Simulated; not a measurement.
# The substitutional impurity K_Al in SrAl2S4 (Cccm) at charge 0

How does the lattice of SrAl2S4 (Cccm) respond to K_Al at charge 0, and which states lie at the filling edge? The model is a cell of 56 host atoms with 1 Al taken out and 1 K put in.

Main program and level: unnamed code; plane-wave PAW DFT, PBEsol; relaxation and single points of a defect supercell.

### 1. The structure

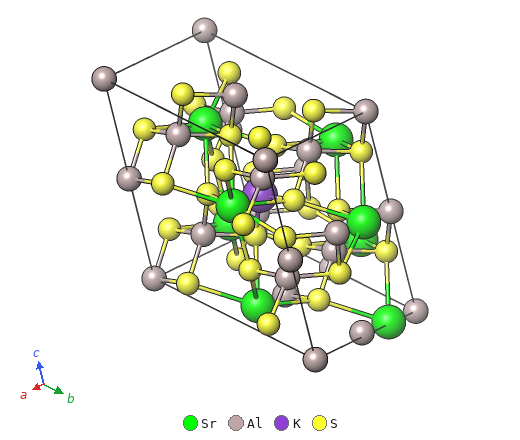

The starting structure, seen slightly off an axis (strontium green, aluminium light grey, potassium purple, sulfur yellow). Bonds to atoms that aren't drawn are left out. Some periodic images of atoms are drawn too.

The cell holds 56 atoms: 8 Sr, 15 Al, 1 K and 32 S. Cell: a = 14.695 Å, b = 11.978 Å, c = 11.937 Å, α = 75.8°, β = 52.2°, γ = 52.0°. It derives from SrAl2S4 (space group Cccm). Nearest the centre at fractional (0.619, 0.381, 0.620): K12 at 0.00 Å, S31 at 2.25 Å, S54 at 2.27 Å, S48 at 2.27 Å, S28 at 2.29 Å, Al14 at 2.95 Å, Al15 at 2.98 Å, S26 at 3.71 Å.

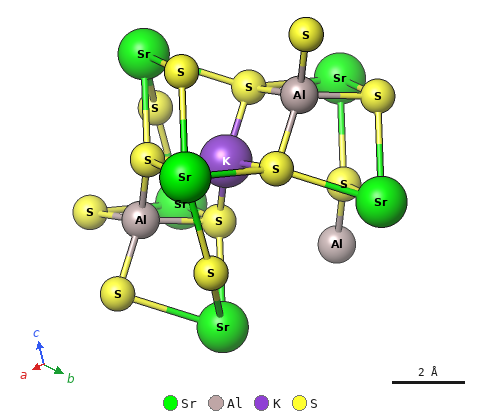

The atoms within 5 Å of the centre.

Screening for the image-charge correction: ε∞ = (5.15, 4.65, 4.64), ε0 = (9.32, 8.46, 7.92), from a response run on this crystal (DFPT, PBEsol) at that run's own cell.

The cell's shortest repeat is 11.8 Å.

Spin is on, and the cell's moment is fixed at 2 μB.

### 2. Geometry, PBEsol

Each atom starts 0.05 Å or so off its site in a random direction: a symmetric start keeps its symmetry, and would miss off-centre moves and Jahn–Teller distortions. Forces are taken at one point at (¼, ¼, ¼). The moment is locked at 2 μB to get this spin state; other moments, where tried, are runs of their own.

File q0_M2.relax/input.yaml:

```yaml
crystal:
  lattice:
    - [0.0, 10.36681709, 10.41477452]
    - [5.91708563, 0.0, 10.41477452]
    - [5.91708563, 10.36681709, 0.0]
  atoms:
    - { symbol: Sr, position: [0.375, 0.875, 0.125] }
    - { symbol: Sr, position: [0.375, 0.875, 0.625] }
    - { symbol: Sr, position: [0.875, 0.375, 0.125] }
    - { symbol: Sr, position: [0.875, 0.375, 0.625] }
    - { symbol: Sr, position: [0.125, 0.625, 0.375] }
    - { symbol: Sr, position: [0.125, 0.625, 0.875] }
    - { symbol: Sr, position: [0.625, 0.125, 0.375] }
    - { symbol: Sr, position: [0.625, 0.125, 0.875] }
    - { symbol: Al, position: [0.11860939, 0.88139061, 0.11981368] }
    - { symbol: Al, position: [0.11860939, 0.88139061, 0.61981368] }
    - { symbol: Al, position: [0.61860939, 0.38139061, 0.11981368] }
    - { symbol: Al, position: [0.61860939, 0.38139061, 0.61981368] }
    - { symbol: Al, position: [0.38139061, 0.61860939, 0.38018632] }
    - { symbol: Al, position: [0.38139061, 0.61860939, 0.88018632] }
    - { symbol: Al, position: [0.88139061, 0.11860939, 0.38018632] }
    - { symbol: Al, position: [0.88139061, 0.11860939, 0.88018632] }
    - { symbol: Al, position: [0.36981368, 0.13018632, 0.36860939] }
    - { symbol: Al, position: [0.36981368, 0.13018632, 0.86860939] }
    - { symbol: Al, position: [0.86981368, 0.63018632, 0.36860939] }
    - { symbol: Al, position: [0.86981368, 0.63018632, 0.86860939] }
    - { symbol: Al, position: [0.13018632, 0.36981368, 0.13139061] }
    - { symbol: Al, position: [0.13018632, 0.36981368, 0.63139061] }
    - { symbol: Al, position: [0.63018632, 0.86981368, 0.13139061] }
    - { symbol: Al, position: [0.63018632, 0.86981368, 0.63139061] }
    - { symbol: S, position: [0.32363615, 0.67636385, 0.09106717] }
    - { symbol: S, position: [0.32363615, 0.67636385, 0.59106717] }
    - { symbol: S, position: [0.82363615, 0.17636385, 0.09106717] }
    - { symbol: S, position: [0.82363615, 0.17636385, 0.59106717] }
    - { symbol: S, position: [0.17636385, 0.82363615, 0.40893283] }
    - { symbol: S, position: [0.17636385, 0.82363615, 0.90893283] }
    - { symbol: S, position: [0.67636385, 0.32363615, 0.40893283] }
    - { symbol: S, position: [0.67636385, 0.32363615, 0.90893283] }
    - { symbol: S, position: [0.34106717, 0.15893283, 0.07363615] }
    - { symbol: S, position: [0.34106717, 0.15893283, 0.57363615] }
    - { symbol: S, position: [0.84106717, 0.65893283, 0.07363615] }
    - { symbol: S, position: [0.84106717, 0.65893283, 0.57363615] }
    - { symbol: S, position: [0.15893283, 0.34106717, 0.42636385] }
    - { symbol: S, position: [0.15893283, 0.34106717, 0.92636385] }
    - { symbol: S, position: [0.65893283, 0.84106717, 0.42636385] }
    - { symbol: S, position: [0.65893283, 0.84106717, 0.92636385] }
    - { symbol: S, position: [0.41743096, 0.91743096, 0.33256904] }
    - { symbol: S, position: [0.41743096, 0.91743096, 0.83256904] }
    - { symbol: S, position: [0.91743096, 0.41743096, 0.33256904] }
    - { symbol: S, position: [0.91743096, 0.41743096, 0.83256904] }
    - { symbol: S, position: [0.08256904, 0.08256904, 0.16743096] }
    - { symbol: S, position: [0.08256904, 0.08256904, 0.66743096] }
    - { symbol: S, position: [0.58256904, 0.58256904, 0.16743096] }
    - { symbol: S, position: [0.58256904, 0.58256904, 0.66743096] }
    - { symbol: S, position: [0.08256904, 0.58256904, 0.16743096] }
    - { symbol: S, position: [0.08256904, 0.58256904, 0.66743096] }
    - { symbol: S, position: [0.58256904, 0.08256904, 0.16743096] }
    - { symbol: S, position: [0.58256904, 0.08256904, 0.66743096] }
    - { symbol: S, position: [0.41743096, 0.41743096, 0.33256904] }
    - { symbol: S, position: [0.41743096, 0.41743096, 0.83256904] }
    - { symbol: S, position: [0.91743096, 0.91743096, 0.33256904] }
    - { symbol: S, position: [0.91743096, 0.91743096, 0.83256904] }
  supercell: [1, 1, 1]
  defects: [{ substitution: { at: 11, symbol: K } }]
basis:
  ecutwfc: 420
  xc_grid: 2
hamiltonian:
  xc: pbesol
kpoints:
  mp_grid: { grid: [1, 1, 1], shift: [0.25, 0.25, 0.25] }
magnetization:
  spin_polarized: true
  initial_magnetization: 2
  spin_locking: { lock_magnetization: hard }
scf:
  occupations: { method: fixed }
  max_iter: 60
output:
  forces: true
  charged_corrections: { epsilon: [5.15, 4.65, 4.64], static_epsilon: [9.32, 8.46, 7.92] }
relax:
  f_tol: 0.02
  max_steps: 80
  random_displacement: { amplitude: 0.05, seed: 8578 }
checkpoint:
  write: "../q0_M2.relax.run"
  compress: false
  write_wavefunctions: true
  write_every: 100000
```

On the command line:

```
$ dft run input.yaml --threads 4 --pin off --max-ram 7536MiB --backend cpu --events-out ev --progress --plain --runs-dir out
```

Numbers of over 12 decimals in the logs are rounded to 6 here.

The log of the run:

```text
[... repeated set-up lines and file paths are left out, and long positions are rounded to six places ...]
Engine: dft, aarch64-unknown-linux-gnu
Pseudopotentials: kind: paw
Pseudopotential: Sr, paw, valence charge 10, recommended cutoff 420 eV (normal), Sr.paw
Pseudopotential: Al, paw, valence charge 3, recommended cutoff 420 eV (normal), Al.paw
Pseudopotential: K, paw, valence charge 9, recommended cutoff 420 eV (normal), K.paw
Pseudopotential: S, paw, valence charge 6, recommended cutoff 420 eV (normal), S.paw
Functional definition: PBEsol
  exchange = pbesol_x
  correlation = pbesol_c
Crystal: 56 atoms, lattice volume = 1277.713 Å³
Basis set: ecut = 420 eV, 24919 PW (Γ), exchange–correlation on 200×162×160 points (8 copies of the dense FFT grid, shifted against one another)
Bands: 220, of which v1, the nominal top of the filled ones, is band 163 counted from 1 (162 counted from 0)
Symmetry: 1 space group operations
k-points: 1
Non-local potential: Sr, projectors of the file, l = 0: 3, l = 1: 2, l = 2: 2
Non-local potential: Al, projectors of the file, l = 0: 2, l = 1: 2, l = 2: 1
Non-local potential: K, projectors of the file, l = 0: 3, l = 1: 2, l = 2: 2
Non-local potential: S, projectors of the file, l = 0: 2, l = 1: 2, l = 2: 2
PAW form: soft (Blöchl's): semilocal exchange-correlation on the pseudo side does not see the compensation charge
PAW frozen core: Sr, regenerated for the run's functional, and the local potential with it (the file was generated under x = pbe(κ = 0.804, μ = 0.219515), c = pbe(β = 0.066725))
PAW frozen core: Al, regenerated for the run's functional, and the local potential with it (the file was generated under x = pbe(κ = 0.804, μ = 0.219515), c = pbe(β = 0.066725))
PAW frozen core: K, regenerated for the run's functional, and the local potential with it (the file was generated under x = pbe(κ = 0.804, μ = 0.219515), c = pbe(β = 0.066725))
PAW frozen core: S, regenerated for the run's functional, and the local potential with it (the file was generated under x = pbe(κ = 0.804, μ = 0.219515), c = pbe(β = 0.066725))
PAW one-centre angular grid: Sr, 110 points (default); XC on 64 Gauss nodes
PAW one-centre angular grid: Al, 110 points (default); XC on 64 Gauss nodes
PAW one-centre angular grid: K, 110 points (default); XC on 64 Gauss nodes
PAW one-centre angular grid: S, 110 points (default); XC on 64 Gauss nodes
Initial density: superposition of atomic densities (chi_scale 0.1, normalization cell, long waves kept (reshape's long-wave potential 0.15 eV rms))
Starting moments: Σ|m| = 2 μB on 56 of 56 sites
Initial wavefunctions: pseudopotential atomic-orbital guess
Functional: x = pbesol(κ = 0.804, μ = 0.123457), c = pbesol(β = 0.046)
SCF iter   1: F=—  HF=-65726.799228 eV  |F-HF|=—  |Δ(HF+E_count)|=         —  Δρ=2.02e-2 (↑1.96e-2 ↓2.02e-2)  dr2=5.43e1  dr2_m=4.26e-2  M=2.000 μB ∫|m|=2.019 μB  β_m=0.30  ethr=3.10e-3  ⟨swp⟩=11.0  Hψ=2307  notcnv=0  defer=105
preconditioner: auto → Resta (q_TF=auto, 2.173 Å⁻¹)  ε∞=4.0  [insulator: Δε(μ)=0.213 eV  Ē_g=9.692 eV  n_scr=192 (ndim 8)  ℏωp=16.7 eV  f_vac=0.000  ε∞_Penn≈4.0]
spin=Collinear: Resta preconditioning applied to the charge; magnetization (m = ρ↑ − ρ↓) channel mixes plain (no charge-response kernel on spin).
SCF iter   2: F=—  HF=-65717.455981 eV  |F-HF|=—  |Δ(HF+E_count)|=    9.34e0  Δρ=1.44e-2 (↑1.35e-2 ↓1.44e-2)  dr2=1.76e1  dr2_m=1.80e-1  M=2.000 μB ∫|m|=2.044 μB  β_m=0.48  ethr=3.10e-3  ⟨swp⟩=4.0  Hψ=748  notcnv=0  defer=110
SCF iter   3: F=—  HF=-65712.950694 eV  |F-HF|=—  |Δ(HF+E_count)|=    4.51e0  Δρ=1.11e-2 (↑5.70e-3 ↓1.11e-2)  dr2=7.00e0  dr2_m=2.60e-1  M=2.000 μB ∫|m|=2.114 μB  β_m=0.49  ethr=3.10e-3  ⟨swp⟩=3.5  Hψ=724  notcnv=0  defer=110
SCF iter   4: F=—  HF=-65711.979515 eV  |F-HF|=—  |Δ(HF+E_count)|=   9.71e-1  Δρ=7.11e-3 (↑3.08e-3 ↓7.11e-3)  dr2=2.80e0  dr2_m=1.04e-1  M=2.000 μB ∫|m|=2.126 μB  β_m=0.44  ethr=2.15e-3  ⟨swp⟩=4.0  Hψ=555  notcnv=0  defer=108
SCF iter   5: F=—  HF=-65711.728090 eV  |F-HF|=—  |Δ(HF+E_count)|=   2.51e-1  Δρ=5.51e-3 (↑1.66e-3 ↓5.51e-3)  dr2=1.21e0  dr2_m=8.07e-2  M=2.000 μB ∫|m|=2.144 μB  β_m=0.52  ethr=8.59e-4  ⟨swp⟩=3.5  Hψ=542  notcnv=0  defer=107
SCF iter   6: F=—  HF=-65711.726966 eV  |F-HF|=—  |Δ(HF+E_count)|=   1.12e-3  Δρ=4.97e-3 (↑9.54e-4 ↓4.97e-3)  dr2=1.02e0  dr2_m=6.50e-2  M=2.000 μB ∫|m|=2.125 μB  β_m=0.43  ethr=3.71e-4  ⟨swp⟩=3.0  Hψ=503  notcnv=0  defer=109
SCF iter   7: F=—  HF=-65711.710531 eV  |F-HF|=—  |Δ(HF+E_count)|=   1.64e-2  Δρ=4.58e-3 (↑6.37e-4 ↓4.58e-3)  dr2=8.29e-1  dr2_m=5.77e-2  M=2.000 μB ∫|m|=2.116 μB  β_m=0.37  ethr=3.13e-4  ⟨swp⟩=1.0  Hψ=339  notcnv=0  defer=109
SCF iter   8: F=—  HF=-65711.688787 eV  |F-HF|=—  |Δ(HF+E_count)|=   2.17e-2  Δρ=1.83e-3 (↑3.52e-4 ↓1.83e-3)  dr2=1.17e-1  dr2_m=9.09e-3  M=2.000 μB ∫|m|=2.110 μB  β_m=0.69  ethr=2.54e-4  ⟨swp⟩=1.0  Hψ=339  notcnv=0  defer=110
SCF iter   9: F=—  HF=-65711.750420 eV  |F-HF|=—  |Δ(HF+E_count)|=   6.16e-2  Δρ=5.03e-3 (↑2.09e-4 ↓5.03e-3)  dr2=9.04e-1  dr2_m=7.21e-2  M=2.000 μB ∫|m|=2.118 μB  β_m=0.48  ethr=3.59e-5  ⟨swp⟩=3.5  Hψ=693  notcnv=0  defer=110  recentre
SCF iter  10: F=—  HF=-65711.707280 eV  |F-HF|=—  |Δ(HF+E_count)|=   4.31e-2  Δρ=3.40e-3 (↑1.28e-4 ↓3.40e-3)  dr2=3.95e-1  dr2_m=3.29e-2  M=2.000 μB ∫|m|=2.105 μB  β_m=0.55  ethr=3.59e-5  ⟨swp⟩=3.0  Hψ=598  notcnv=0  defer=110
SCF iter  11: F=—  HF=-65711.705895 eV  |F-HF|=—  |Δ(HF+E_count)|=   1.38e-3  Δρ=2.96e-3 (↑1.20e-4 ↓2.96e-3)  dr2=3.16e-1  dr2_m=2.53e-2  M=2.000 μB ∫|m|=2.106 μB  β_m=0.46  ethr=3.59e-5  ⟨swp⟩=3.0  Hψ=558  notcnv=0  defer=110
SCF iter  12: F=—  HF=-65711.704151 eV  |F-HF|=—  |Δ(HF+E_count)|=   1.74e-3  Δρ=2.02e-3 (↑6.94e-5 ↓2.02e-3)  dr2=1.44e-1  dr2_m=1.18e-2  M=2.000 μB ∫|m|=2.107 μB  β_m=0.73  ethr=3.59e-5  ⟨swp⟩=1.5  Hψ=341  notcnv=0  defer=110
SCF iter  13: F=—  HF=-65711.702956 eV  |F-HF|=—  |Δ(HF+E_count)|=   1.19e-3  Δρ=2.94e-3 (↑4.67e-5 ↓2.94e-3)  dr2=3.22e-1  dr2_m=2.52e-2  M=2.000 μB ∫|m|=2.105 μB  β_m=0.56  ethr=3.59e-5  ⟨swp⟩=1.5  Hψ=340  notcnv=0  defer=110
SCF iter  14: F=—  HF=-65711.701386 eV  |F-HF|=—  |Δ(HF+E_count)|=   1.57e-3  Δρ=2.75e-3 (↑3.20e-5 ↓2.75e-3)  dr2=2.82e-1  dr2_m=2.21e-2  M=2.000 μB ∫|m|=2.103 μB  β_m=0.33  ethr=3.59e-5  ⟨swp⟩=1.0  Hψ=339  notcnv=0  defer=110
SCF iter  15: F=—  HF=-65711.701180 eV  |F-HF|=—  |Δ(HF+E_count)|=   2.06e-4  Δρ=3.35e-3 (↑1.30e-5 ↓3.35e-3)  dr2=4.12e-1  dr2_m=3.28e-2  M=2.000 μB ∫|m|=2.104 μB  β_m=0.27  ethr=3.59e-5  ⟨swp⟩=1.0  Hψ=339  notcnv=0  defer=110
[...]
[... the SCF cycles and remarks between the steps are left out from here to the last step ...]
relax step   2: F+E_penalty+E_count = -65714.30747733 eV  Δ(F+E_penalty+E_count) = -2.607e0 eV  max|allowed force component| = 2.461e0 eV/Å  Δτ_max = 0.1949 Å  (29 SCF iters, dr2 threshold 1.00e-4 eV, accepted)
relax step   3: F+E_penalty+E_count = -65715.60847241 eV  Δ(F+E_penalty+E_count) = -1.301e0 eV  max|allowed force component| = 1.199e0 eV/Å  Δτ_max = 0.1988 Å  (15 SCF iters, dr2 threshold 1.00e-4 eV, accepted)
relax step   4: F+E_penalty+E_count = -65716.19646110 eV  Δ(F+E_penalty+E_count) = -5.880e-1 eV  max|allowed force component| = 5.529e-1 eV/Å  Δτ_max = 0.1963 Å  (13 SCF iters, dr2 threshold 1.00e-4 eV, accepted)
relax step   5: F+E_penalty+E_count = -65716.44619838 eV  Δ(F+E_penalty+E_count) = -2.497e-1 eV  max|allowed force component| = 3.627e-1 eV/Å  Δτ_max = 0.1977 Å  (10 SCF iters, dr2 threshold 6.50e-5 eV, accepted)
relax step   6: F+E_penalty+E_count = -65716.56242510 eV  Δ(F+E_penalty+E_count) = -1.162e-1 eV  max|allowed force component| = 1.395e-1 eV/Å  Δτ_max = 0.1953 Å  (8 SCF iters, dr2 threshold 2.80e-5 eV, accepted)
relax step   7: F+E_penalty+E_count = -65716.61096582 eV  Δ(F+E_penalty+E_count) = -4.854e-2 eV  max|allowed force component| = 1.622e-1 eV/Å  Δτ_max = 0.2000 Å  (9 SCF iters, dr2 threshold 2.88e-6 eV, accepted)
relax step   8: F+E_penalty+E_count = -65716.62927888 eV  Δ(F+E_penalty+E_count) = -1.831e-2 eV  max|allowed force component| = 9.355e-2 eV/Å  Δτ_max = 0.1757 Å  (7 SCF iters, dr2 threshold 3.89e-6 eV, accepted)
relax step   9: F+E_penalty+E_count = -65716.64307778 eV  Δ(F+E_penalty+E_count) = -1.380e-2 eV  max|allowed force component| = 9.129e-2 eV/Å  Δτ_max = 0.1216 Å  (7 SCF iters, dr2 threshold 2.91e-6 eV, accepted)
relax step  10: F+E_penalty+E_count = -65716.65874445 eV  Δ(F+E_penalty+E_count) = -1.567e-2 eV  max|allowed force component| = 9.127e-2 eV/Å  Δτ_max = 0.1909 Å  (8 SCF iters, dr2 threshold 2.77e-6 eV, accepted)
relax step  11: F+E_penalty+E_count = -65716.66760216 eV  Δ(F+E_penalty+E_count) = -8.858e-3 eV  max|allowed force component| = 8.134e-2 eV/Å  Δτ_max = 0.1342 Å  (7 SCF iters, dr2 threshold 7.93e-6 eV, accepted)
relax step  12: F+E_penalty+E_count = -65716.67082210 eV  Δ(F+E_penalty+E_count) = -3.220e-3 eV  max|allowed force component| = 3.054e-2 eV/Å  Δτ_max = 0.0302 Å  (6 SCF iters, dr2 threshold 5.26e-6 eV, accepted)
relax step  13: F+E_penalty+E_count = -65716.67180443 eV  Δ(F+E_penalty+E_count) = -9.823e-4 eV  max|allowed force component| = 2.492e-2 eV/Å  Δτ_max = 0.0143 Å  (8 SCF iters, accepted)
relax step  14: F+E_penalty+E_count = -65716.67189077 eV  Δ(F+E_penalty+E_count) = -8.634e-5 eV  max|allowed force component| = 2.744e-2 eV/Å  Δτ_max = 0.0075 Å  (7 SCF iters, accepted)
relax step  15: F+E_penalty+E_count = -65716.67202789 eV  Δ(F+E_penalty+E_count) = -1.371e-4 eV  max|allowed force component| = 4.308e-3 eV/Å  Δτ_max = 0.0051 Å  (6 SCF iters, dr2 threshold 5.01e-7 eV, accepted)
iter 1 solved again at ethr=3.47e-12 eV; its pass at ethr=3.10e-3 eV (dr2=1.13e-8 eV) is discarded
SCF iter   1: F=—  HF=-65716.672028 eV  |F-HF|=—  |Δ(HF+E_count)|=         —  Δρ=4.34e-7 (↑4.29e-7 ↓4.34e-7)  dr2=1.12e-8  dr2_m=1.29e-10  M=2.000 μB ∫|m|=2.135 μB  β_m=0.30  ethr=3.47e-12  ⟨swp⟩=2.0  Hψ=1166  notcnv=0  defer=102
SCF iter   2: F=-65716.672028 eV  HF=-65716.672028 eV  |F-HF|=4.86e-9  |Δ(HF+E_count)|=   2.82e-9  Δρ=3.28e-7 (↑3.26e-7 ↓3.28e-7)  dr2=6.59e-9  dr2_m=7.78e-11  M=2.000 μB ∫|m|=2.135 μB  ethr=3.43e-12  ⟨swp⟩=2.0  Hψ=665  notcnv=0
SCF 16 converged in 2 iterations: F = -65716.672028 eV  dr2 = 6.59e-9
relax step  16: F+E_penalty+E_count = -65716.67202789 eV  Δ(F+E_penalty+E_count) = -1.543e-9 eV  max|allowed force component| = 4.310e-3 eV/Å  Δτ_max = 0.0000 Å  (2 SCF iters, accepted)
NSCF: frozen V_eff on 1 k-points
the band table was solved once a step of the walk had ended and its energy, with any forces and stress, was formed, with the checks that follow a solve (2411 applications of the Hamiltonian). They found nothing against the state; [...]
SCF converged after 2 iterations
Magnetization: 2.0000 μB (164.0000 up, 162.0000 down)
Absolute magnetization: 2.1330 μB (∫|ρ↑−ρ↓|, with the PAW one-centre terms)
Spin contamination: 0.0040 ħ² per cell (⟨S²⟩ above its minimum at these occupations)
Per-site moments (μB) at R_I (Å): [(0.000189797, 1.228368), (0.00159475, 1.243026), (0.000550976, 1.184036), [... 53 left out ...]
Free energy (F): -65716.672028 eV
Harris-Foulkes:  -65716.672028 eV  (|F-HF|=4.86e-9)
Internal energy: -65716.672028 eV  (E = F + TS)
E sigma→0 (E₀):  -65716.672028 eV
Fermi energy:    4.915903 (↑ 4.914703, ↓ 4.915903) eV
--- Per-component energies (eV) ---
  E_band       = -1045.760651
  E_kinetic    = 6019.779093
  E_local      = -10772.203275  (includes V_loc(G=0)·N_el)
  E_nonlocal   = 2708.005426
  E_hartree    = 3148.244084
  E_xc         = -5197.060336
  E_vxc        = -4719.482553  (∫ρ·V_xc dr)
  E_paw        = -47434.817815  (= ΣΔE_a)
  E_vpaw       = -578.347635  (= ΣTr[D̂ρ^β])
  E_aug_tail   = -0.000001  (compensation charges beyond the density's cutoff)
  E_ewald      = -14192.071332
  E_core_change = 3.452128  (= ΣΔE_core)
  E_smearing   = -0.000000  (= −TS)
  E_closure    = -0.000000  (closes the sum)
  Σ components = -65716.672028   (vs F -65716.672028, Δ=0.00e0)
--- Forces (eV/Å), atoms counted from 1 ---
  atom   1  Sr    -0.00003324    -0.00021895    -0.00004074
  atom   2  Sr     0.00057967     0.00002503    -0.00031986
  [... 1 atom left out ...]
  atom   4  Sr    -0.00072456    -0.00066514     0.00053696
  [... 3 atoms left out ...]
  atom   8  Sr     0.00025082    -0.00063372     0.00131230
  [... 3 atoms left out ...]
  atom  12  K     -0.00101863    -0.00147393    -0.00000772
  [... 1 atom left out ...]
  atom  14  Al     0.00267780    -0.00430995     0.00122757
  atom  15  Al     0.00313640     0.00032416     0.00004606
  [... 10 atoms left out ...]
  atom  26  S     -0.00321555    -0.00246393    -0.00009637
  [... 1 atom left out ...]
  atom  28  S     -0.00095033    -0.00010703    -0.00058495
  [... 2 atoms left out ...]
  atom  31  S      0.00191964     0.00120639    -0.00098196
  [... 16 atoms left out ...]
  atom  48  S     -0.00061214     0.00203566     0.00086776
  [... 5 atoms left out ...]
  atom  54  S     -0.00171765     0.00269989     0.00084128
  [... 2 atoms left out ...]
  max |Σ_I F_I| component: 2.96e-5 eV/Å
--- Band table (eV) ---
  k-point 0 ↑: bands = ["-29.1263", "-29.0636", "-28.9821", "-28.9272", [... 212 left out ...] "10.7589", "10.8319", "10.8730", "10.9297"]
  k-point 0 ↓: bands = ["-29.1269", "-29.0633", "-28.9820", "-28.9271", [... 212 left out ...] "10.7768", "10.8509", "10.8901", "10.9443"]
--- Relaxed structure (16 steps of the walk, 16 accepted, 0 SCFs on fresh bases) ---
  F+E_penalty+E_count = -65716.67202789 eV   max|allowed force component| = 4.310e-3 eV/Å
  atoms:
    - { symbol: Sr, position: [0.380022, 0.874993, 0.124175] }
    - { symbol: Sr, position: [0.377265, 0.869723, 0.629835] }
    [... 1 atom left out ...]
    - { symbol: Sr, position: [0.862167, 0.375291, 0.623534] }
    [... 3 atoms left out ...]
    - { symbol: Sr, position: [0.626956, 0.128216, 0.871022] }
    [... 3 atoms left out ...]
    - { symbol: K, position: [0.528062, 0.394724, 0.622892] }
    [... 1 atom left out ...]
    - { symbol: Al, position: [0.384748, 0.624945, 0.888750] }
    - { symbol: Al, position: [0.898242, 0.106248, 0.377912] }
    [... 10 atoms left out ...]
    - { symbol: S, position: [0.316238, 0.681288, 0.596379] }
    [... 1 atom left out ...]
    - { symbol: S, position: [0.821762, 0.172995, 0.590874] }
    [... 2 atoms left out ...]
    - { symbol: S, position: [0.733508, 0.276992, 0.335356] }
    [... 16 atoms left out ...]
    - { symbol: S, position: [0.574566, 0.587368, 0.675224] }
    [... 5 atoms left out ...]
    - { symbol: S, position: [0.365437, 0.443458, 0.925090] }
    [... 2 atoms left out ...]
```

Elapsed: 7.6 min, on 4 threads of Arm Neoverse V1, shared host; peak memory 3.2 GiB.

(Continued in part 2 of 2.)

[Logs are printed without paths, hosts, clocks, repeated set-up lines and the standing remarks that a program may print on its own settings, such as how far it seeks lower states.]

[Hosts, paths, dates, database ids (printed as entryN), source tags and the programs' standing remarks are cut or masked in the printed files.]

[A defect's name tells the site on which it was built; relaxed atoms can leave that site.]

[For some hosts the program warned that the k-mesh of the response run may be too coarse for force constants and the static dielectric constant; such warnings are not shown here.]
